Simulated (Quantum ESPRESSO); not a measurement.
# RbBr: crystal structure

RbBr (space group Fm3̄m, No. 225); a = 6.887 Å. The picture shows the structure after relaxing cell and atoms with vdW-DF in Quantum ESPRESSO.

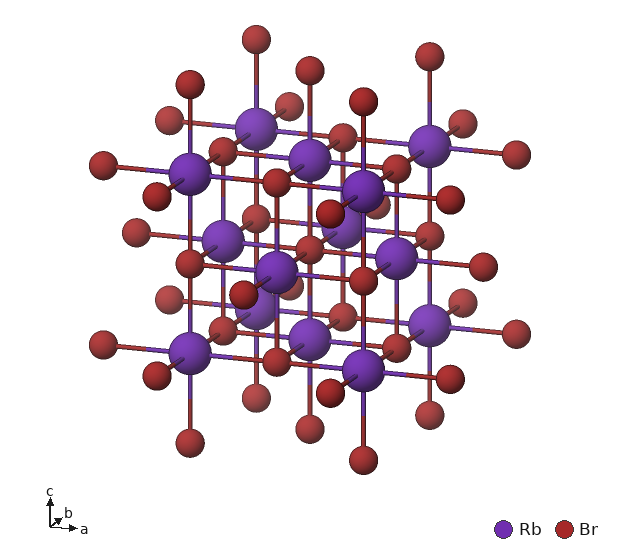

Atoms beyond the cell are drawn where they complete the neighbours of those inside.

**By how many Br atoms is Rb surrounded, and in which shape?** Six Br, at the corners of a regular octahedron, 3.44 Å away.

**And seen from Br: to which atoms is it bound?** To six Rb.

**Which formula do these two numbers give?** Each Rb has 6 bonds to Br and each Br has 6 to Rb, so there is 6/6 = 1 Br for each Rb: RbBr.

Run time: 76 s on 4 MPI ranks of Arm Neoverse V1, shared host (Quantum ESPRESSO's pw.x, cell relaxation, vdW-DF-cx, RbBr, 2 atoms, k-mesh 4×4×4, cutoff 612.3 eV).

[This study's Quantum ESPRESSO runs used version 7.5.]
